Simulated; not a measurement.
# PH4Cl (model structure): convergence and level of theory in optics

Settings are changed, step by step, from a base run on PH4Cl (model structure). The structure is a model built here, which may or may not match a known phase. It was built so: All Br replaced by Cl and N replaced by P in the P-43m structure of H4BrN.

Program: an electronic-structure code. Level of theory: DFT, PBE, plane-wave PAW, default files, scalar-relativistic, independent-particle optical response without local fields. Results are calculated unless marked as measured.

## 1. Starting point

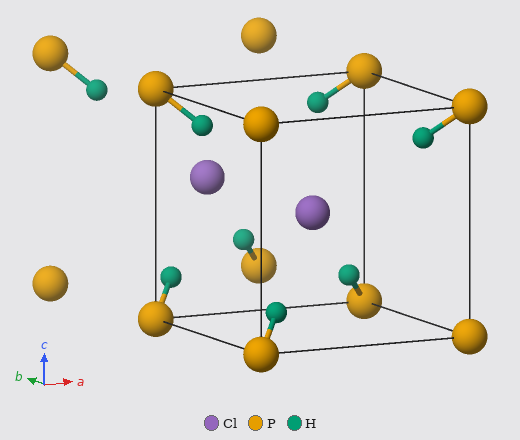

The cell as given, from a free direction (chlorine purple, phosphorus orange, hydrogen teal). 1×2×1 cells are drawn. Bonds to atoms that aren't drawn are left out. Some periodic images of atoms are drawn too.

## 2. Relaxation

The structure was built or cut out here, so it is relaxed before any spectrum is computed.

This step: DFT, PBE, plane-wave PAW, default files, scalar-relativistic, relaxation.

File input.yaml:

```yaml
crystal:
  lattice:
    - [4.20571429, 0.0, 0.0]
    - [0.0, 4.20571429, 0.0]
    - [0.0, 0.0, 4.20571429]
  atoms:
    - { symbol: Cl, position: [0.5, 0.5, 0.5] }
    - { symbol: P, position: [0.0, 0.0, 0.0] }
    - { symbol: H, position: [0.852, 0.148, 0.852] }
    - { symbol: H, position: [0.852, 0.852, 0.148] }
    - { symbol: H, position: [0.148, 0.852, 0.852] }
    - { symbol: H, position: [0.148, 0.148, 0.148] }
kpoints:
  mp_grid: { grid: [5, 5, 5] }
scf:
  occupations: { method: fermi_dirac, width: 0.05 }
hamiltonian:
  xc: pbe
  pseudopotentials: { kind: paw }
output:
  forces: true
  stress: true
relax:
  f_tol: 0.02
  max_steps: 50
  cell: {}
```

The run is started by

```
> dft run input.yaml --threads 2 --pin off --max-ram 5120MiB --backend cpu --events-out ev --progress --plain --runs-dir out
```

Numbers of over 12 decimals in the logs are rounded to 6 here.

The program printed:

```text
Engine: dft, x86_64-unknown-linux-gnu
Pseudopotentials: kind: paw
Pseudopotential: Cl, paw, valence charge 7, recommended cutoff 420 eV (normal), Cl.paw
Pseudopotential: P, paw, valence charge 5, recommended cutoff 420 eV (normal), P.paw
Pseudopotential: H, paw, valence charge 1, recommended cutoff 420 eV (normal), H.paw
Functional definition: PBE
  parameter kappa = 0.804
[...]
cell:  # Å, volume = 79.5574 Å³
    - [4.300908, 0, 0]
    - [0, 4.300908, 0]
    - [0, 0, 4.300908]
  atoms:
    - { symbol: Cl, position: [0.5, 0.5, 0.5] }
    - { symbol: P, position: [-9.538327526752558e-19, -2.0580445429344527e-18, -1.370597513979312e-18] }
    - { symbol: H, position: [0.808087, 0.191913, 0.808087] }
    - { symbol: H, position: [0.808087, 0.808087, 0.191913] }
    - { symbol: H, position: [0.191913, 0.808087, 0.808087] }
    - { symbol: H, position: [0.191913, 0.191913, 0.191913] }
[key lines of the parts left out:]
SCF converged after 6 iterations
Free energy (F): -1899.983298 eV
Fermi energy:    2.583528 eV
P = ⅓ Tr σ = -0.0144 GPa (-0.144 kbar)
```

Wall time 2.2 s (2 threads of AMD EPYC 9R45, shared host); peak memory 0.39 GiB.

Relaxation path:

| step | energy less that of the first step (eV) | largest force component (eV/Å) | pressure (GPa) | volume (Å³) |
| --- | --- | --- | --- | --- |
| 1 | 0.0000 | 9.9176 | 53.09 | 74.39 |
| 2 | -7.0097 | 3.3173 | 19.37 | 78.08 |
| 3 | -8.3903 | 1.2516 | 5.11 | 90.07 |
| 4 | -8.7424 | 0.4265 | 1.16 | 86.79 |
| 5 | -8.8271 | 0.1135 | 0.27 | 81.55 |
| 6 | -8.8362 | 0.0177 | 0.14 | 79.45 |
| 7 | -8.8362 | 0.0018 | 0.01 | 79.56 |
| 8* | -8.8404 | 0.0007 | -0.01 | 79.56 |

Relaxation steps marked * repeat the geometry before them on a plane-wave basis chosen anew for their cell, so energy and pressure can jump there.

Forces are held to the 24 operations that the run works with; a distortion that breaks them can't arise in this run.

| conventional cell, symmetrised | before | after | change |
| --- | --- | --- | --- |
| a (Å) | 4.206 | 4.301 | +2.3 % |
| b (Å) | 4.206 | 4.301 | +2.3 % |
| c (Å) | 4.206 | 4.301 | +2.3 % |
| volume (Å³/atom) | 12.40 | 13.26 | +6.9 % |

The atoms that moved most (Å, as changes of fractional coordinates times the final cell):

| atom | dx | dy | dz | length |
| --- | --- | --- | --- | --- |
| H6 | 0.189 | 0.189 | 0.189 | 0.327 |
| H4 | -0.189 | -0.189 | 0.189 | 0.327 |
| H5 | 0.189 | -0.189 | -0.189 | 0.327 |
| H3 | -0.189 | 0.189 | -0.189 | 0.327 |

The relaxed structure:

```xyz
6
Lattice="4.3009 0.0000 0.0000 0.0000 4.3009 0.0000 0.0000 0.0000 4.3009" Properties=species:S:1:pos:R:3 pbc="T T T"
Cl    2.1505    2.1505    2.1505
P     0.0000    0.0000    0.0000
H     3.4755    0.8254    3.4755
H     3.4755    3.4755    0.8254
H     0.8254    3.4755    3.4755
H     0.8254    0.8254    0.8254
```

The relaxation ends with a largest force component of 7.3e-4 eV/Å and a pressure of -0.01 GPa.

## 3. Spectrum

The spectrum is a sum over vertical transitions between filled and empty bands at the fixed density, so many empty bands are needed.

This step: DFT, PBE, plane-wave PAW, default files, scalar-relativistic, independent-particle optical response without local fields.

File input.yaml:

```yaml
crystal:
  lattice:
    - [4.3009083819, 0.0, 0.0]
    - [0.0, 4.3009083819, 0.0]
    - [0.0, 0.0, 4.3009083819]
  atoms:
    - { symbol: Cl, position: [0.5, 0.5, 0.5] }
    - { symbol: P, position: [0.0, 0.0, 0.0] }
    - { symbol: H, position: [0.8080874739, 0.1919125261, 0.8080874739] }
    - { symbol: H, position: [0.8080874739, 0.8080874739, 0.1919125261] }
    - { symbol: H, position: [0.1919125261, 0.8080874739, 0.8080874739] }
    - { symbol: H, position: [0.1919125261, 0.1919125261, 0.1919125261] }
kpoints:
  mp_grid: { grid: [5, 5, 5] }
scf:
  occupations: { method: fixed }
hamiltonian:
  xc: pbe
  pseudopotentials: { kind: paw }
output:
  optics:
    e_range: [0, 20]
    de: 0.05
    sigma: 0.1
    nscf_kmesh: { grid: [6, 6, 6] }
    bands: auto
```

The program printed:

```text
[...]
Crystal: 6 atoms, lattice volume = 79.557 Å³
Basis set: ecut = 420 eV, 1551 PW (Γ)
Bands: 14, of which v1, the nominal top of the filled ones, is band 8 counted from 1 (7 counted from 0)
[...]
k-points: 10 of 125 (time reversal used)
[...]
SCF 1 converged in 8 iterations: F = -1899.983306 eV  dr2 = 6.61e-12
[...]
SCF converged after 8 iterations
Free energy (F): -1899.983306 eV
[...]
Fermi energy:    0.181391 eV
[...]
(head of the table of spectra)
# eps_inf(xx yy zz) = 3.618757 3.618757 3.618757
# eps_inf_bands = all
# eps_inf_summed_bands(xx yy zz) = 3.612062 3.612062 3.612062
# eps_inf_completed(xx yy zz) = 3.618757 3.618757 3.618757
# k_sum = mesh_cells
# eps2_relative_error = 0.0006
# eps_inf_relative_error = 0.0038
# f_sum_n_eff(xx yy zz) = 13.638767 13.638767 13.638767 of n_electrons = 16.000000
# f_sum_n_eff_momentum_only(xx yy zz) = 17.223544 17.223544 17.223544
# n_bands = 49
# n_bands_set_by = photon_energy
# valid_up_to_ev = 33.020327
# evaluated_top_ev = 48.300000
# all_electron_strengths = true
# band_completion = completed
# lanczos_steps = 5
# wanted_up_to_ev = 22.684031
# change_inside_cells = 0.0001 (estimated)
```

The job ended after 6 s (2 threads; peak memory 0.57 GiB).

This step gave:

```
electronic dielectric constant ε∞, mean over x, y and z (by symmetry where fewer were run) : 3.619
absorption onset, first axis (α over 10⁴ cm⁻¹, or the direct gap if that lies higher)      : 4.815 eV
main peak of Im epsilon, first axis                                                        : 5.834 eV
least direct gap on the mesh                                                               : 4.815 eV
bands summed                                                                               : 49
spectra valid up to                                                                        : 33.02 eV
program's estimate of the k-sum error in Im epsilon                                        : 0.06 %
electrons in the f-sum                                                                     : 13.64
```

The Im ε, any direction has structure finer than the step of the table below, so its rows give means over 1 eV, whole bins alone (the curve runs from 0 to 20 eV). Peaks (eV: height): 5.8: 10.8, 10.8: 7.85.

Im ε, any direction against photon energy; means over each step:

| photon energy (eV) | Im ε, any direction |
| --- | --- |
| 4 | 0 |
| 5 | 2.37 |
| 6 | 8.00 |
| 7 | 2.89 |
| 8 | 1.24 |
| 9 | 0.729 |
| 10 | 3.79 |
| 11 | 5.81 |
| 12 | 2.54 |
| 13 | 2.08 |
| 14 | 1.40 |
| 15 | 1.00 |
| 16 | 0.723 |
| 17 | 0.769 |
| 18 | 0.575 |
| 19 | 0.328 |

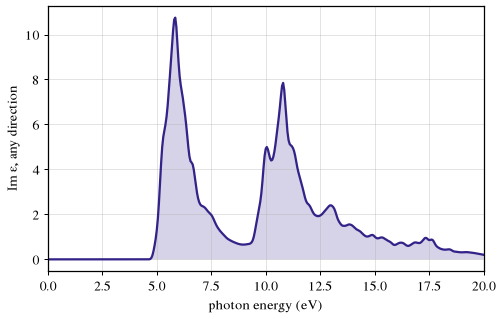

Im ε, any direction against photon energy.

## 4. Bands of the ground state alone

Against step 3, at the same geometry, the band count changes.

How many empty bands does the window need?

input.yaml, as its differences from that of step 3:

```diff
@@ -16,2 +16,3 @@
   occupations: { method: fixed }
+  n_extra_bands: 10
 hamiltonian:
@@ -25,2 +26,2 @@
     nscf_kmesh: { grid: [6, 6, 6] }
-    bands: auto
+    bands: scf
```

The program printed:

```text
[...]
Crystal: 6 atoms, lattice volume = 79.557 Å³
Basis set: ecut = 420 eV, 1551 PW (Γ)
Bands: 18, of which v1, the nominal top of the filled ones, is band 8 counted from 1 (7 counted from 0)
[...]
k-points: 10 of 125 (time reversal used)
[...]
SCF 1 converged in 8 iterations: F = -1899.983306 eV  dr2 = 3.49e-12
[...]
SCF converged after 8 iterations
Free energy (F): -1899.983306 eV
[...]
Fermi energy:    0.181391 eV
[...]
(head of the table of spectra)
# eps_inf(xx yy zz) = 3.466768 3.466768 3.466768
# eps_inf_bands = summed_by_request
# eps_inf_summed_bands(xx yy zz) = 3.466768 3.466768 3.466768
# k_sum = mesh_cells
# eps2_relative_error = 0.0028
# eps_inf_relative_error = 0.0037
# f_sum_n_eff(xx yy zz) = 10.657415 10.657415 10.657415 of n_electrons = 16.000000
# f_sum_n_eff_momentum_only(xx yy zz) = 12.879494 12.879494 12.879494
# n_bands = 18
# valid_up_to_ev = 11.661734
# loss_band_truncation_warned_of = loss_summed_bands_xx loss_summed_bands_yy loss_summed_bands_zz
# evaluated_top_ev = 27.800000
# all_electron_strengths = true
```

Run time: 2.8 s. Hardware: 2 threads; peak memory 0.45 GiB; 5.1 s of CPU time.

Numbers from this step:

```
electronic dielectric constant ε∞, mean over x, y and z (by symmetry where fewer were run) : 3.467
main peak of Im epsilon, first axis                                                        : 5.833 eV
centre of weight of the strongest loss peak in the window                                  : 7.759 eV
bands summed                                                                               : 18
spectra valid up to                                                                        : 11.66 eV
program's estimate of the k-sum error in Im epsilon                                        : 0.28 %
electrons in the f-sum                                                                     : 10.66
```

The runs together. The Im ε by photon energy; read off at these points:

| photon energy (eV) | base run | bands of the ground state alone |
| --- | --- | --- |
| 4.0 | 0 | 0 |
| 5.0 | 1.29 | 1.29 |
| 5.8 | 10.7 | 10.7 |
| 6.0 | 8.77 | 8.77 |
| 7.0 | 2.44 | 2.44 |
| 8.0 | 1.16 | 1.16 |
| 9.0 | 0.656 | 0.654 |
| 10.0 | 4.91 | 4.91 |
| 10.8 | 7.85 | 7.84 |
| 11.0 | 5.66 | 5.67 |
| 12.0 | 2.41 | - |
| 13.0 | 2.40 | - |
| 14.0 | 1.48 | - |
| 15.0 | 1.02 | - |
| 16.0 | 0.667 | - |
| 17.0 | 0.728 | - |
| 18.0 | 0.483 | - |
| 19.0 | 0.313 | - |
| 20.0 | 0.203 | - |

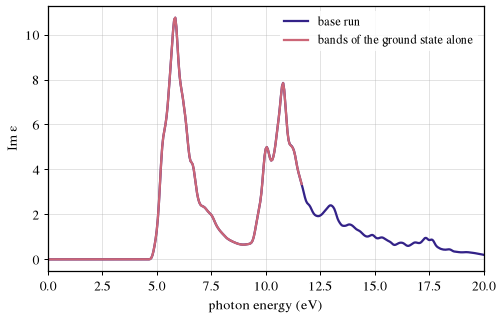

Im ε against photon energy.

ε∞ goes from 3.62 to 3.47, the least direct gap stays at 4.82 eV, the onset stays at 4.82 eV and the main peak stays at 5.83 eV, in 46 % of the base run's time. This run lacks the estimate for the higher bands; the summed bands alone gave 3.61 in the other.

## 5. Bands for a narrow window

Transitions reach only as high as the empty bands summed, and the bands left out also lower the static response.

input.yaml, as its differences from that of step 4:

```diff
@@ -16,3 +16,2 @@
   occupations: { method: fixed }
-  n_extra_bands: 10
 hamiltonian:
@@ -26,2 +25,2 @@
     nscf_kmesh: { grid: [6, 6, 6] }
-    bands: scf
+    bands: { spectra_wanted_up_to: 5 }
```

The program printed:

```text
[...]
Crystal: 6 atoms, lattice volume = 79.557 Å³
Basis set: ecut = 420 eV, 1551 PW (Γ)
Bands: 14, of which v1, the nominal top of the filled ones, is band 8 counted from 1 (7 counted from 0)
[...]
k-points: 10 of 125 (time reversal used)
[...]
SCF 1 converged in 8 iterations: F = -1899.983306 eV  dr2 = 6.61e-12
[...]
SCF converged after 8 iterations
Free energy (F): -1899.983306 eV
[...]
Fermi energy:    0.181391 eV
[...]
(head of the table of spectra)
# eps_inf(xx yy zz) = 3.617957 3.617957 3.617957
# eps_inf_bands = all
# eps_inf_summed_bands(xx yy zz) = 3.293096 3.293096 3.293096
# eps_inf_completed(xx yy zz) = 3.617957 3.617957 3.617957
# k_sum = mesh_cells
# eps2_relative_error = 0.0024
# eps_inf_relative_error = 0.0068
# f_sum_n_eff(xx yy zz) = 8.923604 8.923604 8.923604 of n_electrons = 16.000000
# f_sum_n_eff_momentum_only(xx yy zz) = 10.707338 10.707338 10.707338
# n_bands = 15
# n_bands_set_by = photon_energy
# valid_up_to_ev = 9.160578
[...]
# evaluated_top_ev = 26.200000
# all_electron_strengths = true
# band_completion = completed
# lanczos_steps = 11
# wanted_up_to_ev = 5.000000
# change_inside_cells = 0.0012 (estimated)
```

Elapsed: 2.9 s, on 2 threads; peak memory 0.44 GiB.

Numbers from this step:

```
electronic dielectric constant ε∞, mean over x, y and z (by symmetry where fewer were run) : 3.618
bands summed                                                                               : 15
spectra valid up to                                                                        : 9.161 eV
program's estimate of the k-sum error in Im epsilon                                        : 0.24 %
electrons in the f-sum                                                                     : 8.924
```

The runs together. Table of Im ε by photon energy; read off at these points:

| photon energy (eV) | base run | bands for a narrow window |
| --- | --- | --- |
| 4.0 | 0 | 0 |
| 5.0 | 1.29 | 1.29 |
| 5.8 | 10.7 | 10.7 |
| 6.0 | 8.77 | 8.76 |
| 7.0 | 2.44 | - |
| 8.0 | 1.16 | - |
| 9.0 | 0.656 | - |
| 10.0 | 4.91 | - |
| 10.8 | 7.85 | - |
| 11.0 | 5.66 | - |
| 12.0 | 2.41 | - |
| 13.0 | 2.40 | - |
| 14.0 | 1.48 | - |
| 15.0 | 1.02 | - |
| 16.0 | 0.667 | - |
| 17.0 | 0.728 | - |
| 18.0 | 0.483 | - |
| 19.0 | 0.313 | - |
| 20.0 | 0.203 | - |

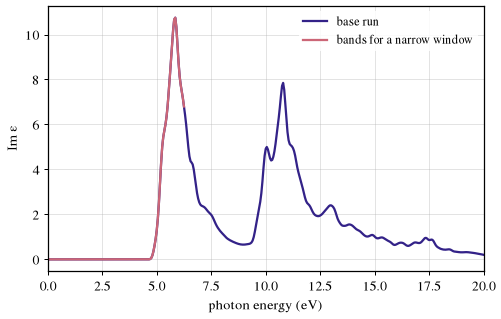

Im ε against photon energy.

ε∞ stays at 3.62, the least direct gap stays at 4.82 eV and the onset stays at 4.82 eV, in 49 % of the base run's time. ε∞ holds because the program estimates the missing bands; the summed bands alone give 3.29 against 3.61.

## 6. Functional LDA

The cell stays as it is, so only the potential changes with the functional.

This step: DFT, LDA, plane-wave PAW, default files, scalar-relativistic, independent-particle optical response without local fields.

input.yaml, as its differences from that of step 5:

```diff
@@ -17,3 +17,3 @@
 hamiltonian:
-  xc: pbe
+  xc: lda
   pseudopotentials: { kind: paw }
@@ -25,2 +25,2 @@
     nscf_kmesh: { grid: [6, 6, 6] }
-    bands: { spectra_wanted_up_to: 5 }
+    bands: auto
```

The program printed:

```text
[...]
Crystal: 6 atoms, lattice volume = 79.557 Å³
Basis set: ecut = 420 eV, 1551 PW (Γ)
Bands: 14, of which v1, the nominal top of the filled ones, is band 8 counted from 1 (7 counted from 0)
[...]
k-points: 10 of 125 (time reversal used)
[...]
SCF 1 converged in 9 iterations: F = -1833.700490 eV  dr2 = 1.19e-12
[...]
SCF converged after 9 iterations
Free energy (F): -1833.700490 eV
[...]
Fermi energy:    -0.066424 eV
[...]
(head of the table of spectra)
# eps_inf(xx yy zz) = 3.799118 3.799118 3.799118
# eps_inf_bands = all
# eps_inf_summed_bands(xx yy zz) = 3.792383 3.792383 3.792383
# eps_inf_completed(xx yy zz) = 3.799118 3.799118 3.799118
# k_sum = mesh_cells
# eps2_relative_error = 0.0006
# eps_inf_relative_error = 0.0038
# f_sum_n_eff(xx yy zz) = 13.610343 13.610343 13.610343 of n_electrons = 16.000000
# f_sum_n_eff_momentum_only(xx yy zz) = 17.310688 17.310688 17.310688
# n_bands = 49
# n_bands_set_by = photon_energy
# valid_up_to_ev = 32.665771
# evaluated_top_ev = 47.950000
# all_electron_strengths = true
# band_completion = completed
# lanczos_steps = 5
# wanted_up_to_ev = 22.684031
# change_inside_cells = 0.0001 (estimated)
```

Elapsed: 5.9 s, on 2 threads; peak memory 0.59 GiB; 11 s of CPU time.

Read-outs, printed or worked out from the files:

- electronic dielectric constant ε∞, mean over x, y and z (by symmetry where fewer were run): 3.799
- absorption onset, first axis (α over 10⁴ cm⁻¹, or the direct gap if that lies higher): 4.650 eV
- main peak of Im epsilon, first axis: 5.693 eV
- least direct gap on the mesh: 4.650 eV
- bands summed: 49
- spectra valid up to: 32.67 eV
- program's estimate of the k-sum error in Im epsilon: 0.06 %
- electrons in the f-sum: 13.61

The Im ε has structure finer than the step of the table below, so its rows give means over 1 eV, whole bins alone (the curve runs from 0 to 20 eV). Peaks (eV: height): base run 5.8: 10.8, 10.8: 7.85; functional LDA 5.7: 10.6, 10.6: 7.81.

The runs together. The Im ε by photon energy; means over each step:

| photon energy (eV) | base run | functional LDA |
| --- | --- | --- |
| 4 | 0 | 1.4e-4 |
| 5 | 2.37 | 3.50 |
| 6 | 8.00 | 8.05 |
| 7 | 2.89 | 2.98 |
| 8 | 1.24 | 1.16 |
| 9 | 0.729 | 1.26 |
| 10 | 3.79 | 5.29 |
| 11 | 5.81 | 5.00 |
| 12 | 2.54 | 2.08 |
| 13 | 2.08 | 1.82 |
| 14 | 1.40 | 1.20 |
| 15 | 1.00 | 0.886 |
| 16 | 0.723 | 0.664 |
| 17 | 0.769 | 0.833 |
| 18 | 0.575 | 0.470 |
| 19 | 0.328 | 0.313 |

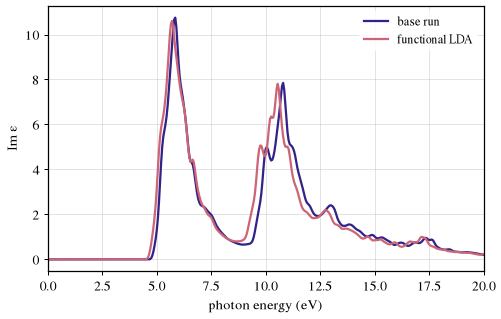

Im ε against photon energy.

ε∞ goes from 3.62 to 3.80, the least direct gap goes from 4.82 to 4.65 eV, the onset goes from 4.82 to 4.65 eV and the main peak goes from 5.83 to 5.69 eV, at about the same cost.

(Continued in part 2 of 2.)

[Logs are printed without paths, hosts, clocks, repeated set-up lines and the standing remarks that a program may print on its own settings, such as how far it seeks lower states.]

[Hosts, paths, dates, database ids (printed as entryN), source tags and the programs' standing remarks are cut or masked in the printed files.]
